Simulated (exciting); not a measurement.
MgF2 (Sellaite), space group P4_2/mnm, Mg K edge of atom 1, with 6 F at 1.98 Å (octahedral, site symmetry mmm); the tensor is averaged over the atoms equivalent by symmetry. Method: exciting, all-electron LAPW+lo, PBEsol, exchange and screened direct term (singlet BSE), 3×3×5 shifted k points, 24 conduction bands, |G+q| up to 3 bohr⁻¹, full RPA screening with nempty = 49, Lorentzian half width 0.45 eV.

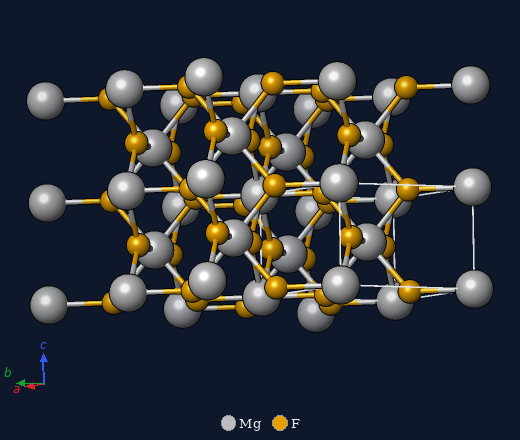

The structure (magnesium light grey, fluorine orange). 2×2×2 cells are drawn. Some periodic images of atoms are drawn too.

```xyz
6
Lattice="4.6250 0.0000 0.0000 0.0000 4.6250 0.0000 0.0000 0.0000 3.0520" Properties=species:S:1:pos:R:3 pbc="T T T"
Mg    2.3125    2.3125    1.5260
Mg    0.0000    0.0000    0.0000
F     3.7139    0.9111    1.5260
F     3.2236    3.2236    0.0000
F     0.9111    3.7139    1.5260
F     1.4014    1.4014    0.0000
```

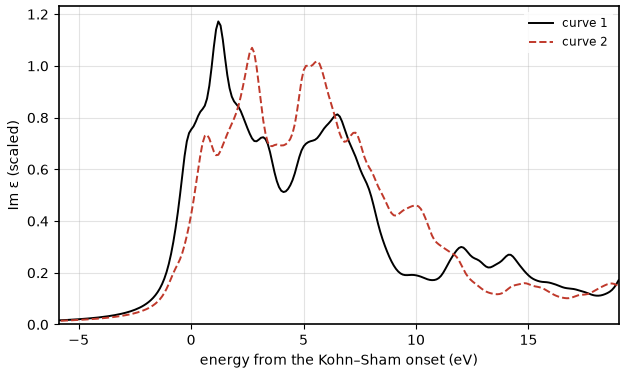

Energy from the Kohn–Sham onset, core level to the lowest empty state found on the meshes used; scaled to the maximum of the polarisation mean.

**Question.** The curves are the diagonal elements of Im ε for ε ∥ c and ⊥ c. Which is which?

Curve 1: ε ⊥ c, maxima 1.2 eV (1.17), 3.2 eV (0.72) and 6.5 eV (0.81); 2 lower ones aren't listed. Curve 2: ε ∥ c, maxima 2.7 eV (1.07), 5.6 eV (1.02) and 7.3 eV (0.74); 3 lower ones aren't listed. A K edge probes the empty p states along ε, which follow the bonds' lengths and directions.

Measured cost of this study's runs, whether or not they are used above (exciting, PBEsol, LAPW, MgF2, 6 atoms, k-mesh 3×3×5), all on 4 MPI ranks of Arm Neoverse V1, shared host:

| run | empty bands | runs | wall time |
| --- | --- | --- | --- |
| SCF | – | 2 | 62 to 69 s each |
| core-level BSE | 24 | 1 | 11 min |

Each time is that of one step. Some steps read the files of earlier runs, which need not all be listed here.

[Banner, clock and machine lines of the logs are left out without a mark of their own.]

[Logs are printed without paths, hosts, clocks, repeated set-up lines and the standing remarks that a program may print on its own settings, such as how far it seeks lower states.]

[Hosts, paths, dates, database ids (printed as entryN), source tags and the programs' standing remarks are cut or masked in the printed files.]
